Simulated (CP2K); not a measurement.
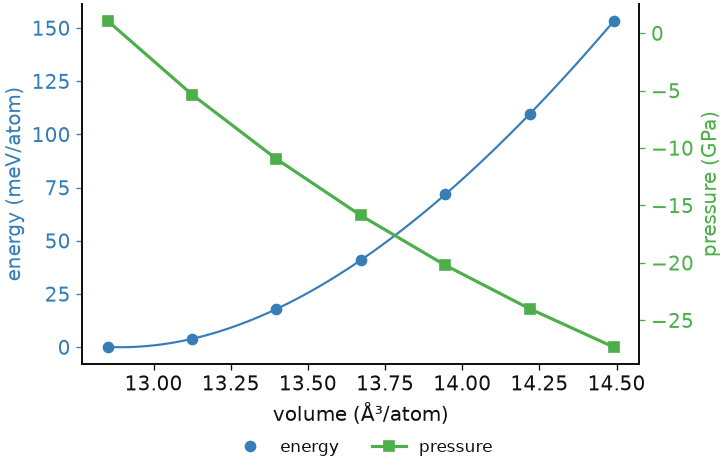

The plot gives the computed energy and pressure against volume for Rh, space group Fm-3m (No. 225).

Cell as given: a = 2.684 Å, b = 2.684 Å, c = 2.684 Å, α = 60.00°, β = 60.00°, γ = 60.00°; 1 atom.

Method: DFT in Gaussian orbitals with a plane-wave density, no spin polarisation; energies at scaled volumes of the given cell, shape and fractions fixed, counted from the fit's minimum, third-order Birch-Murnaghan fit (CP2K 2026.2). Level: LDA.

k mesh 12×12×12; occupations Fermi–Dirac; smearing width 0.01 eV; potentials GTH PADE with UZH TZVP basis; density cutoff 6123 eV; program settings ngrids 5, basis sets Rh TZVP-MOLOPT-PBE-GTH-q17, cutoff ry 450 Ry, rel cutoff ry 60 Ry.

Give the values behind the plot as a table.

```json
{"volume (Å³/atom)": "12.85", "energy (meV/atom)": "0", "pressure (GPa)": "1.08"}
{"volume (Å³/atom)": "13.12", "energy (meV/atom)": "4", "pressure (GPa)": "-5.34"}
{"volume (Å³/atom)": "13.40", "energy (meV/atom)": "18", "pressure (GPa)": "-10.95"}
{"volume (Å³/atom)": "13.67", "energy (meV/atom)": "41", "pressure (GPa)": "-15.87"}
{"volume (Å³/atom)": "13.94", "energy (meV/atom)": "72", "pressure (GPa)": "-20.20"}
{"volume (Å³/atom)": "14.22", "energy (meV/atom)": "110", "pressure (GPa)": "-23.99"}
{"volume (Å³/atom)": "14.49", "energy (meV/atom)": "153", "pressure (GPa)": "-27.34"}
```

Caveats: the fit and the printed pressures don't fully agree, or the minimum lies near the end of the range.

Timing: the LDA equation of state behind this took 9.7 min on 2 threads of Arm Neoverse V2. The host was shared with other jobs, which can slow a run.
